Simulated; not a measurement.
# O_i (8-fold void) in CaO (Fm-3m), charge −1

One charge state (−1) of a self-interstitial in CaO (Fm-3m), run in a cell of 54 host atoms with 1 O put in.

Calculated with an electronic-structure code; plane-wave PAW DFT, r2SCAN and PBEsol; relaxation and single points of a defect supercell at fixed charge in a uniform background.

## Step 1: The structure

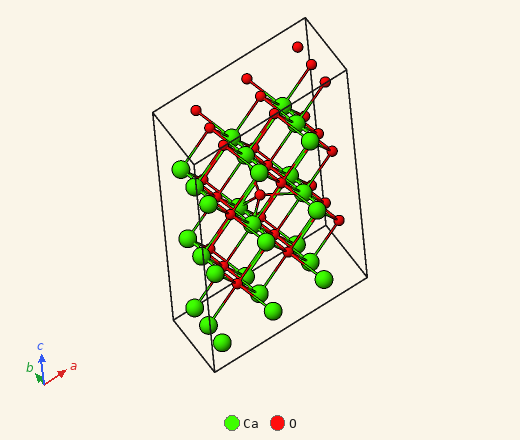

The starting structure, seen slightly off an axis (calcium green, oxygen red). Bonds to atoms that aren't drawn are left out.

The cell holds 55 atoms: 27 Ca and 28 O. Cell: a = 10.173 Å, b = 10.173 Å, c = 10.173 Å, α = 60.0°, β = 60.0°, γ = 60.0°. It derives from CaO (space group Fm-3m). Nearest the centre at fractional (0.083, 0.750, 0.750): O55 at 0.00 Å, O54 at 2.08 Å, Ca17 at 2.08 Å, Ca5 at 2.08 Å, O16 at 2.08 Å, O12 at 2.08 Å, Ca13 at 2.08 Å, Ca35 at 2.08 Å. The cell carries charge −1.

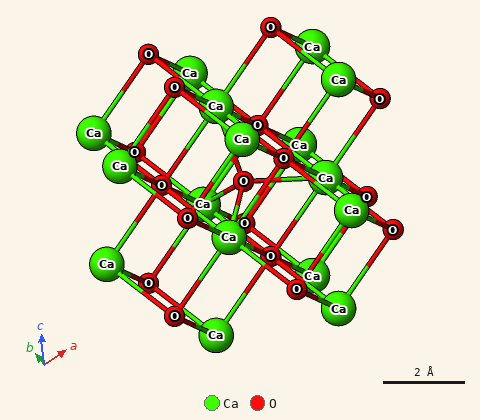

The atoms within 5 Å of the centre.

The host's dielectric constants go in as inputs: 3.85 for the electrons alone, 16.67 with the ions, computed on the host (DFPT, PBEsol, on the r2SCAN cell), and a cell off the functional's own equilibrium shifts the ionic part.

The cell's shortest repeat is 10.2 Å.

The total moment is held at 1 μB.

## Step 2: Relaxation, r2SCAN

Random displacements of about 0.05 Å break the site symmetry at the start, so that the relaxation can reach a distorted minimum if there is one. Forces are taken at one point at (¼, ¼, ¼). The cell holds 1 electron more than the neutral one, with a uniform background that keeps it neutral on the whole. The electron count is odd, so at least one spin is unpaired; this run locks the moment at 1 μB.

qm1_M1.relax/input.yaml reads:

```yaml
crystal:
  lattice:
    - [0.0, 7.19307716, 7.19307716]
    - [7.19307716, 0.0, 7.19307716]
    - [7.19307716, 7.19307716, 0.0]
  atoms:
    - { symbol: Ca, position: [0.0, 0.0, 0.0] }
    - { symbol: O, position: [0.16666667, 0.16666667, 0.16666667] }
    - { symbol: Ca, position: [0.0, 0.0, 0.33333333] }
    - { symbol: O, position: [0.16666667, 0.16666667, 0.5] }
    - { symbol: Ca, position: [0.0, 0.0, 0.66666667] }
    - { symbol: O, position: [0.16666667, 0.16666667, 0.83333333] }
    - { symbol: Ca, position: [0.0, 0.33333333, 0.0] }
    - { symbol: O, position: [0.16666667, 0.5, 0.16666667] }
    - { symbol: Ca, position: [0.0, 0.33333333, 0.33333333] }
    - { symbol: O, position: [0.16666667, 0.5, 0.5] }
    - { symbol: Ca, position: [0.0, 0.33333333, 0.66666667] }
    - { symbol: O, position: [0.16666667, 0.5, 0.83333333] }
    - { symbol: Ca, position: [0.0, 0.66666667, 0.0] }
    - { symbol: O, position: [0.16666667, 0.83333333, 0.16666667] }
    - { symbol: Ca, position: [0.0, 0.66666667, 0.33333333] }
    - { symbol: O, position: [0.16666667, 0.83333333, 0.5] }
    - { symbol: Ca, position: [0.0, 0.66666667, 0.66666667] }
    - { symbol: O, position: [0.16666667, 0.83333333, 0.83333333] }
    - { symbol: Ca, position: [0.33333333, 0.0, 0.0] }
    - { symbol: O, position: [0.5, 0.16666667, 0.16666667] }
    - { symbol: Ca, position: [0.33333333, 0.0, 0.33333333] }
    - { symbol: O, position: [0.5, 0.16666667, 0.5] }
    - { symbol: Ca, position: [0.33333333, 0.0, 0.66666667] }
    - { symbol: O, position: [0.5, 0.16666667, 0.83333333] }
    - { symbol: Ca, position: [0.33333333, 0.33333333, 0.0] }
    - { symbol: O, position: [0.5, 0.5, 0.16666667] }
    - { symbol: Ca, position: [0.33333333, 0.33333333, 0.33333333] }
    - { symbol: O, position: [0.5, 0.5, 0.5] }
    - { symbol: Ca, position: [0.33333333, 0.33333333, 0.66666667] }
    - { symbol: O, position: [0.5, 0.5, 0.83333333] }
    - { symbol: Ca, position: [0.33333333, 0.66666667, 0.0] }
    - { symbol: O, position: [0.5, 0.83333333, 0.16666667] }
    - { symbol: Ca, position: [0.33333333, 0.66666667, 0.33333333] }
    - { symbol: O, position: [0.5, 0.83333333, 0.5] }
    - { symbol: Ca, position: [0.33333333, 0.66666667, 0.66666667] }
    - { symbol: O, position: [0.5, 0.83333333, 0.83333333] }
    - { symbol: Ca, position: [0.66666667, 0.0, 0.0] }
    - { symbol: O, position: [0.83333333, 0.16666667, 0.16666667] }
    - { symbol: Ca, position: [0.66666667, 0.0, 0.33333333] }
    - { symbol: O, position: [0.83333333, 0.16666667, 0.5] }
    - { symbol: Ca, position: [0.66666667, 0.0, 0.66666667] }
    - { symbol: O, position: [0.83333333, 0.16666667, 0.83333333] }
    - { symbol: Ca, position: [0.66666667, 0.33333333, 0.0] }
    - { symbol: O, position: [0.83333333, 0.5, 0.16666667] }
    - { symbol: Ca, position: [0.66666667, 0.33333333, 0.33333333] }
    - { symbol: O, position: [0.83333333, 0.5, 0.5] }
    - { symbol: Ca, position: [0.66666667, 0.33333333, 0.66666667] }
    - { symbol: O, position: [0.83333333, 0.5, 0.83333333] }
    - { symbol: Ca, position: [0.66666667, 0.66666667, 0.0] }
    - { symbol: O, position: [0.83333333, 0.83333333, 0.16666667] }
    - { symbol: Ca, position: [0.66666667, 0.66666667, 0.33333333] }
    - { symbol: O, position: [0.83333333, 0.83333333, 0.5] }
    - { symbol: Ca, position: [0.66666667, 0.66666667, 0.66666667] }
    - { symbol: O, position: [0.83333333, 0.83333333, 0.83333333] }
    - { symbol: O, position: [0.083333, 0.75, 0.75] }
  host:
    repeats: [3, 3, 3]
    atoms:
      - { symbol: Ca, position: [0.0, 0.0, 0.0] }
      - { symbol: O, position: [0.5, 0.5, 0.5] }
total_charge: -1
basis:
  ecutwfc: 500
  xc_grid: 2
hamiltonian:
  xc: r2scan
  pseudopotentials: { kind: paw, paw: { folder: soft_1 } }
kpoints:
  mp_grid: { grid: [1, 1, 1], shift: [0.25, 0.25, 0.25] }
magnetization:
  spin_polarized: true
  initial_magnetization: 1
  spin_locking: { lock_magnetization: hard }
scf:
  occupations: { method: fixed }
  max_iter: 60
output:
  forces: true
  charged_corrections:
    epsilon: 3.85
    static_epsilon: 16.67
    defect_position: [0.083333, 0.75, 0.75]
relax:
  f_tol: 0.02
  max_steps: 80
  random_displacement: { amplitude: 0.05, seed: 7811 }
checkpoint:
  write: "../qm1_M1.relax.run"
  compress: false
  write_wavefunctions: true
  write_every: 100000
```

On the command line:

```
dft run input.yaml --threads 4 --pin off --max-ram 15073MiB --backend cpu --events-out ev --progress --plain --runs-dir out
```

Numbers of over 12 decimals in the logs are rounded to 6 here.

Output:

```text
[... repeated set-up lines and file paths are left out, and long positions are rounded to six places ...]
Warning: This run holds its total moment fixed (magnetization.spin_locking.lock_magnetization: hard) and mixes its density by anderson or broyden (scf.mixing.algorithm, typed or taken by auto). [...]
Engine: dft, aarch64-unknown-linux-gnu
Pseudopotentials: kind: paw
Pseudopotential: Ca, paw, valence charge 10, recommended cutoff 500 eV (meta_gga), soft_1/Ca.paw
Pseudopotential: O, paw, valence charge 6, recommended cutoff 500 eV (meta_gga), soft_1/O.paw
Functional definition: r2SCAN
  parameter k0 = 0.174
  parameter k1 = 0.065
  parameter a1 = 4.9479
  exchange = r2scan_x(k0 = k0, k1 = k1, a1 = a1)
  correlation = r2scan_c
Crystal: 55 atoms, lattice volume = 744.345 Å³
Basis set: ecut = 500 eV, 18883 PW (Γ), exchange–correlation on 150×150×150 points (8 copies of the dense FFT grid, shifted against one another)
Bands: 275, of which v1, the nominal top of the filled ones, is band 220 counted from 1 (219 counted from 0)
Symmetry: 1 space group operations
k-points: 1
Non-local potential: Ca, projectors of the file, l = 0: 3, l = 1: 2, l = 2: 2
Non-local potential: O, projectors of the file, l = 0: 2, l = 1: 2, l = 2: 1
PAW form: soft (Blöchl's): semilocal exchange-correlation on the pseudo side does not see the compensation charge
PAW frozen core: Ca, regenerated for the run's functional (the file was generated under x = pbe(κ = 0.804, μ = 0.219515), c = pbe(β = 0.066725))
PAW frozen core: O, regenerated for the run's functional (the file was generated under x = pbe(κ = 0.804, μ = 0.219515), c = pbe(β = 0.066725))
PAW one-centre angular grid: Ca, 302 points (default); XC on 160 Gauss nodes
PAW one-centre angular grid: O, 302 points (default); XC on 160 Gauss nodes
Initial density: superposition of atomic densities (chi_scale 0.1, normalization cell, long waves kept (reshape's long-wave potential 0.31 eV rms))
Starting moments: Σ|m| = 1 μB on 55 of 55 sites
Initial wavefunctions: pseudopotential atomic-orbital guess
Functional: x = r2scan, c = r2scan; τ floored in thin density (d = 2e-4 eV/Å³)
SCF iter   1: F=—  HF=-65195.952493 eV  |F-HF|=—  |Δ(HF+E_count)|=         —  Δρ=4.97e-2 (↑4.71e-2 ↓4.97e-2)  dr2=7.18e1  dr2_τ=3.96e-1  dr2_m=1.43e-1  M=1.000 μB ∫|m|=1.020 μB  β_m=1.20  ethr=3.10e-3  ⟨swp⟩=10.0  Hψ=2970  notcnv=0  defer=102
preconditioner: auto → Resta (q_TF=auto, 2.498 Å⁻¹)  ε∞=3.2  [insulator: Δε(μ)=0.063 eV  Ē_g=17.985 eV  n_scr=180 (ndim 8)  ℏωp=26.7 eV  f_vac=0.000  ε∞_Penn≈3.2]
spin=Collinear: Resta preconditioning applied to the charge; magnetization (m = ρ↑ − ρ↓) channel mixes plain (no charge-response kernel on spin).
SCF iter   2: F=—  HF=-65189.495495 eV  |F-HF|=—  |Δ(HF+E_count)|=    6.46e0  Δρ=2.06e-2 (↑2.06e-2 ↓1.99e-2)  dr2=1.15e1  dr2_τ=3.62e-1  dr2_m=9.07e-2  M=1.000 μB ∫|m|=1.080 μB  β_m=1.20  ethr=3.10e-3  ⟨swp⟩=4.0  Hψ=1144  notcnv=0  defer=105  κ⁻¹=1.0e0(r=1)
SCF iter   3: F=—  HF=-65189.320225 eV  |F-HF|=—  |Δ(HF+E_count)|=   1.75e-1  Δρ=1.36e-2 (↑1.35e-2 ↓1.36e-2)  dr2=5.45e0  dr2_τ=6.31e-2  dr2_m=1.50e-2  M=1.000 μB ∫|m|=1.127 μB  β_m=1.20  ethr=2.61e-3  ⟨swp⟩=2.5  Hψ=688  notcnv=0  defer=98  κ⁻¹=4.0e-2(r=2)
SCF iter   4: F=—  HF=-65190.485518 eV  |F-HF|=—  |Δ(HF+E_count)|=    1.17e0  Δρ=7.50e-3 (↑7.50e-3 ↓7.39e-3)  dr2=1.66e0  dr2_τ=2.02e-2  dr2_m=1.30e-3  M=1.000 μB ∫|m|=1.154 μB  β_m=1.20  ethr=1.24e-3  ⟨swp⟩=3.0  Hψ=839  notcnv=0  defer=99  κ⁻¹=7.8e-3(r=3)
SCF iter   5: F=—  HF=-65191.039777 eV  |F-HF|=—  |Δ(HF+E_count)|=   5.54e-1  Δρ=3.16e-3 (↑3.05e-3 ↓3.16e-3)  dr2=1.79e-1  dr2_τ=4.91e-3  dr2_m=1.61e-3  M=1.000 μB ∫|m|=1.151 μB  β_m=1.20  ethr=3.78e-4  ⟨swp⟩=2.0  Hψ=923  notcnv=0  defer=102  κ⁻¹=1.7e-3(r=4)
SCF iter   6: F=—  HF=-65191.087220 eV  |F-HF|=—  |Δ(HF+E_count)|=   4.74e-2  Δρ=1.88e-3 (↑1.88e-3 ↓1.87e-3)  dr2=5.92e-2  dr2_τ=1.54e-3  dr2_m=9.03e-5  M=1.000 μB ∫|m|=1.154 μB  β_m=1.20  ethr=4.09e-5  ⟨swp⟩=2.5  Hψ=630  notcnv=0  defer=107  κ⁻¹=4.6e-4(r=5)
SCF iter   7: F=—  HF=-65191.104756 eV  |F-HF|=—  |Δ(HF+E_count)|=   1.75e-2  Δρ=7.52e-4 (↑6.70e-4 ↓7.52e-4)  dr2=9.07e-3  dr2_τ=2.40e-4  dr2_m=1.83e-4  M=1.000 μB ∫|m|=1.155 μB  β_m=1.20  ethr=1.35e-5  ⟨swp⟩=2.5  Hψ=736  notcnv=0  defer=107  κ⁻¹=6.8e-5(r=6)
SCF iter   8: F=—  HF=-65191.110064 eV  |F-HF|=—  |Δ(HF+E_count)|=   5.31e-3  Δρ=2.33e-4 (↑2.30e-4 ↓2.33e-4)  dr2=6.60e-4  dr2_τ=3.52e-5  dr2_m=4.69e-5  M=1.000 μB ∫|m|=1.154 μB  β_m=1.20  ethr=2.07e-6  ⟨swp⟩=2.0  Hψ=835  notcnv=0  defer=107  κ⁻¹=2.3e-5(r=7)
SCF iter   9: F=—  HF=-65191.110851 eV  |F-HF|=—  |Δ(HF+E_count)|=   7.87e-4  Δρ=1.62e-4 (↑1.49e-4 ↓1.62e-4)  dr2=2.40e-4  dr2_τ=1.53e-5  dr2_m=3.64e-6  M=1.000 μB ∫|m|=1.154 μB  β_m=1.20  ethr=1.50e-7  ⟨swp⟩=2.0  Hψ=651  notcnv=0  defer=107  κ⁻¹=1.8e-6(r=8)
SCF iter  10: F=—  HF=-65191.111128 eV  |F-HF|=—  |Δ(HF+E_count)|=   2.77e-4  Δρ=8.98e-5 (↑8.88e-5 ↓8.98e-5)  dr2=7.75e-5  dr2_τ=4.92e-6  dr2_m=1.18e-6  M=1.000 μB ∫|m|=1.154 μB  β_m=1.20  ethr=5.46e-8  ⟨swp⟩=2.0  Hψ=737  notcnv=0  defer=107  κ⁻¹=7.9e-6(r=8)
SCF iter  11: F=—  HF=-65191.111243 eV  |F-HF|=—  |Δ(HF+E_count)|=   1.15e-4  Δρ=2.22e-5 (↑1.45e-5 ↓2.22e-5)  dr2=4.18e-6  dr2_τ=8.99e-8  dr2_m=2.38e-7  M=1.000 μB ∫|m|=1.154 μB  β_m=1.20  ethr=2.28e-9  ⟨swp⟩=2.0  Hψ=1621  notcnv=0  κ⁻¹=1.6e-6(r=8)
SCF iter  12: F=-65191.111246 eV  HF=-65191.111245 eV  |F-HF|=1.33e-6  |Δ(HF+E_count)|=   1.78e-6  Δρ=1.62e-5 (↑1.09e-5 ↓1.62e-5)  dr2=2.18e-6  dr2_τ=3.14e-8  dr2_m=8.12e-8  M=1.000 μB ∫|m|=1.154 μB  ethr=9.52e-10  ⟨swp⟩=3.0  Hψ=1166  notcnv=0
SCF 1 converged in 12 iterations: F = -65191.111246 eV  dr2 = 2.18e-6
  greatest PAW one-centre occupation: 0.995 electrons in one spin orbital (limit 2), on the Ca atom at site 4 (counted from 0), in its partial waves of l = 0
relax step   1: F+E_penalty+E_count = -65191.11124592 eV  Δ(F+E_penalty+E_count) = +0.000e0 eV  max|allowed force component| = 3.469e0 eV/Å  Δτ_max = 0.0000 Å  (12 SCF iters, dr2 threshold 1.00e-5 eV, accepted)
[... the SCF cycles and remarks between the steps are left out from here to the last step ...]
relax step   2: F+E_penalty+E_count = -65193.74510210 eV  Δ(F+E_penalty+E_count) = -2.634e0 eV  max|allowed force component| = 1.563e0 eV/Å  Δτ_max = 0.1949 Å  (8 SCF iters, dr2 threshold 1.00e-4 eV, accepted)
relax step   3: F+E_penalty+E_count = -65194.50509326 eV  Δ(F+E_penalty+E_count) = -7.600e-1 eV  max|allowed force component| = 5.583e-1 eV/Å  Δτ_max = 0.1695 Å  (8 SCF iters, dr2 threshold 1.00e-4 eV, accepted)
[...]
SCF iter   2: F=—  HF=-65194.652096 eV  |F-HF|=—  |Δ(HF+E_count)|=   3.09e-3  Δρ=1.75e-4 (↑1.75e-4 ↓1.74e-4)  dr2=4.61e-4  dr2_τ=9.89e-6  dr2_m=2.78e-6  M=1.000 μB ∫|m|=1.175 μB  β_m=1.20  ethr=2.61e-7  ⟨swp⟩=2.0  Hψ=1031  notcnv=0  defer=107  κ⁻¹=1.0e0(r=1)
SCF iter   3: F=—  HF=-65194.652072 eV  |F-HF|=—  |Δ(HF+E_count)|=   2.44e-5  Δρ=1.16e-4 (↑1.10e-4 ↓1.16e-4)  dr2=1.83e-4  dr2_τ=3.91e-6  dr2_m=2.57e-7  M=1.000 μB ∫|m|=1.175 μB  β_m=1.20  ethr=1.05e-7  ⟨swp⟩=2.0  Hψ=620  notcnv=0  defer=104  κ⁻¹=1.8e-2(r=2)
SCF iter   4: F=—  HF=-65194.652081 eV  |F-HF|=—  |Δ(HF+E_count)|=   8.94e-6  Δρ=3.40e-5 (↑3.40e-5 ↓3.17e-5)  dr2=1.49e-5  dr2_τ=3.81e-7  dr2_m=2.04e-7  M=1.000 μB ∫|m|=1.175 μB  β_m=1.20  ethr=4.17e-8  ⟨swp⟩=2.0  Hψ=838  notcnv=0  defer=98  κ⁻¹=1.6e-3(r=3)
SCF iter   5: F=—  HF=-65194.653569 eV  |F-HF|=—  |Δ(HF+E_count)|=   1.49e-3  Δρ=1.58e-5 (↑1.55e-5 ↓1.58e-5)  dr2=4.39e-6  dr2_τ=1.01e-7  dr2_m=2.53e-8  M=1.000 μB ∫|m|=1.175 μB  β_m=1.20  ethr=3.39e-9  ⟨swp⟩=2.0  Hψ=729  notcnv=0  defer=98  κ⁻¹=6.2e-4(r=4)
SCF iter   6: F=—  HF=-65194.653570 eV  |F-HF|=—  |Δ(HF+E_count)|=   1.29e-6  Δρ=6.99e-6 (↑6.02e-6 ↓6.99e-6)  dr2=9.79e-7  dr2_τ=1.89e-8  dr2_m=1.41e-8  M=1.000 μB ∫|m|=1.175 μB  β_m=1.20  ethr=9.99e-10  ⟨swp⟩=2.0  Hψ=837  notcnv=0  defer=98  κ⁻¹=9.4e-5(r=5)
SCF iter   7: F=—  HF=-65194.653570 eV  |F-HF|=—  |Δ(HF+E_count)|=   1.55e-7  Δρ=2.99e-6 (↑2.99e-6 ↓2.76e-6)  dr2=1.53e-7  dr2_τ=5.63e-9  dr2_m=6.21e-9  M=1.000 μB ∫|m|=1.175 μB  β_m=1.20  ethr=2.23e-10  ⟨swp⟩=2.0  Hψ=837  notcnv=0  defer=98  κ⁻¹=4.7e-5(r=6)
SCF iter   8: F=-65194.653570 eV  HF=-65194.653570 eV  |F-HF|=1.71e-8  |Δ(HF+E_count)|=   6.61e-8  Δρ=2.14e-6 (↑1.93e-6 ↓2.14e-6)  dr2=4.64e-8  dr2_τ=1.57e-9  dr2_m=9.58e-10  M=1.000 μB ∫|m|=1.175 μB  ethr=2.28e-11  ⟨swp⟩=3.0  Hψ=1402  notcnv=0
SCF 12 converged in 8 iterations: F = -65194.653570 eV  dr2 = 4.64e-8
relax step  12: F+E_penalty+E_count = -65194.65357033 eV  Δ(F+E_penalty+E_count) = -5.724e-5 eV  max|allowed force component| = 1.501e-2 eV/Å  Δτ_max = 0.0053 Å  (8 SCF iters, accepted)
NSCF: frozen V_eff on 1 k-points
the band table was solved once a step of the walk had ended and its energy, with any forces and stress, was formed, with the checks that follow a solve (2501 applications of the Hamiltonian). They found nothing against the state; [...]
iter 1 solved again at ethr=1.06e-11 eV; its pass at ethr=3.10e-3 eV (dr2=4.66e-8 eV) is discarded
SCF iter   1: F=—  HF=-65194.653570 eV  |F-HF|=—  |Δ(HF+E_count)|=         —  Δρ=2.14e-6 (↑1.94e-6 ↓2.14e-6)  dr2=4.64e-8  dr2_τ=1.58e-9  dr2_m=9.60e-10  M=1.000 μB ∫|m|=1.175 μB  β_m=1.20  ethr=1.06e-11  ⟨swp⟩=1.0  Hψ=1532  notcnv=0
SCF iter   2: F=-65194.653570 eV  HF=-65194.653570 eV  |F-HF|=1.37e-8  |Δ(HF+E_count)|=   1.12e-8  Δρ=1.44e-6 (↑1.42e-6 ↓1.44e-6)  dr2=2.31e-8  dr2_τ=7.70e-10  dr2_m=1.64e-11  M=1.000 μB ∫|m|=1.175 μB  ethr=1.06e-11  ⟨swp⟩=3.0  Hψ=1165  notcnv=0
SCF 13 converged in 2 iterations: F = -65194.653570 eV  dr2 = 2.31e-8
NSCF: frozen V_eff on 1 k-points
the band table was solved once a step of the walk had ended and its energy, with any forces and stress, was formed, with the checks that follow a solve (1765 applications of the Hamiltonian). They found nothing against the state; [...]
SCF converged after 2 iterations
Stability not checked: this state was not tested for a lower state beside it, because the mixer in use, unlike msr1, does not test its closes by its own steps (another_mixer; see scf.mixing.algorithm and scf.lower_state_search)
Magnetization: 1.0000 μB (220.0000 up, 219.0000 down)
Absolute magnetization: 1.1774 μB (∫|ρ↑−ρ↓|, with the PAW one-centre terms)
Spin contamination: 0.0084 ħ² per cell (⟨S²⟩ above its minimum at these occupations)
Per-site moments (μB) at R_I (Å): [(9.44331156678713e-5, 0.925523), (0.00741766, 0.981523), (2.435261749926204e-6, 0.923819), [... 52 left out ...]
Free energy (F): -65194.653570 eV
Harris-Foulkes:  -65194.653570 eV  (|F-HF|=1.37e-8)
Internal energy: -65194.653570 eV  (E = F + TS)
E sigma→0 (E₀):  -65194.653570 eV
Fermi energy:    8.311546 (↑ 8.311546, ↓ 8.105985) eV
--- Per-component energies (eV) ---
  E_band       = -2987.385289
  E_kinetic    = 11724.577940
  E_local      = -24250.149375  (includes V_loc(G=0)·N_el)
  E_nonlocal   = 3873.262304
  E_hartree    = 8071.659340
  E_xc         = -5488.759990
  E_vxc        = -7816.479764  (∫ρ·V_xc dr)
  E_paw        = -28135.096852  (= ΣΔE_a)
  E_vpaw       = -3141.528359  (= ΣTr[D̂ρ^β])
  E_aug_tail   = 0.007475  (compensation charges beyond the density's cutoff)
  E_vtau       = 479.605818  (kinetic-family band-sum trace: ∫τ·v_τ [+ j·A + Jᵃ·Aᵃ] dr)
  E_ewald      = -30983.302091
  E_core_change = -6.852321  (= ΣΔE_core)
  E_smearing   = -0.000000  (= −TS)
  E_closure    = -0.000000  (closes the sum)
  E_deformation_potential = -19.451872  (in the stress; not in F)
  Σ components = -65194.653570   (vs F -65194.653570, Δ=0.00e0)
--- Forces (eV/Å), atoms counted from 1 ---
  atom   1  Ca     0.00100824     0.00462616     0.01115355
  atom   2  O     -0.00193565    -0.00080325     0.00172347
  [... 2 atoms left out ...]
  atom   5  Ca    -0.00141572     0.01132613     0.00525758
  [... 6 atoms left out ...]
  atom  12  O      0.00221796    -0.00135787     0.00592941
  atom  13  Ca     0.00583665     0.00962957    -0.00837198
  [... 2 atoms left out ...]
  atom  16  O      0.00708829     0.00117379    -0.00534884
  atom  17  Ca    -0.01262493    -0.00392121    -0.01260478
  atom  18  O     -0.00292685    -0.00487679    -0.00468161
  [... 16 atoms left out ...]
  atom  35  Ca     0.00121869     0.00152205     0.00362879
  [... 12 atoms left out ...]
  atom  48  O      0.00565935    -0.00267844     0.00008530
  [... 5 atoms left out ...]
  atom  54  O     -0.00388656     0.00073206     0.01043878
  atom  55  O      0.01143483    -0.01195968     0.01601580
  max |Σ_I F_I| component: 5.99e-2 eV/Å
--- Charged-cell corrections in eV (Makov–Payne, q = -1.000 e, ε = 16.670) ---
  F (periodic)     = -65194.653570  (uncorrected; the corrections below are reported, never added to it)
  E_corr1          = +0.137647  (monopole, q²α_M/2εL)
  F Makov-Payne    = -65194.515923  (F + E_corr1; no measured alignment; for a localised charge, not one spread in a band: unchecked)
  no potential alignment in this run, which stands beside a crystal: run the host's input off dft write-host-input, and read the two finished runs by dft place-levels (neither reads a slab, a wire or a sheet, whose cell leaves a vacuum)
--- Band table (eV) ---
  k-point 0 ↑: bands = ["-31.5828", "-31.5731", "-31.5577", "-31.5461", [... 267 left out ...] "15.9707", "15.9805", "15.9999", "16.0223"]
  k-point 0 ↓: bands = ["-31.5823", "-31.5734", "-31.5465", "-31.5459", [... 267 left out ...] "15.9826", "15.9847", "16.0043", "16.0233"]
--- Relaxed structure (12 steps of the walk, 10 accepted, 0 SCFs on fresh bases) ---
  F+E_penalty+E_count = -65194.65357033 eV   max|allowed force component| = 1.501e-2 eV/Å
  atoms:
    - { symbol: Ca, position: [2.718216978151518e-5, 0.002557, -0.000650] }
    - { symbol: O, position: [0.165976, 0.168369, 0.166319] }
    [... 2 atoms left out ...]
    - { symbol: Ca, position: [0.006665, -0.020581, 0.672977] }
    [... 6 atoms left out ...]
    - { symbol: O, position: [0.184081, 0.450023, 0.850785] }
    - { symbol: Ca, position: [-0.005125, 0.665591, 0.011970] }
    [... 2 atoms left out ...]
    - { symbol: O, position: [0.173733, 0.852310, 0.466830] }
    - { symbol: Ca, position: [-0.006966, 0.665661, 0.659418] }
    - { symbol: O, position: [0.174198, 0.850681, 0.840476] }
    [... 16 atoms left out ...]
    - { symbol: Ca, position: [0.346040, 0.665546, 0.661053] }
    [... 12 atoms left out ...]
    - { symbol: O, position: [0.831543, 0.500230, 0.832464] }
    [... 5 atoms left out ...]
    - { symbol: O, position: [0.800621, 0.852099, 0.840090] }
    - { symbol: O, position: [0.100564, 0.695608, 0.766439] }
```

The job ended after 6.8 min (4 threads of Arm Neoverse V1, shared host; peak memory 3.2 GiB; 27 min of CPU time).

(Part 1 of 2 ends here.)

[Logs are printed without paths, hosts, clocks, repeated set-up lines and the standing remarks that a program may print on its own settings, such as how far it seeks lower states.]

[Hosts, paths, dates, database ids (printed as entryN), source tags and the programs' standing remarks are cut or masked in the printed files.]

[A defect's name tells the site on which it was built; relaxed atoms can leave that site.]

[For some hosts the program warned that the k-mesh of the response run may be too coarse for force constants and the static dielectric constant; such warnings are not shown here.]
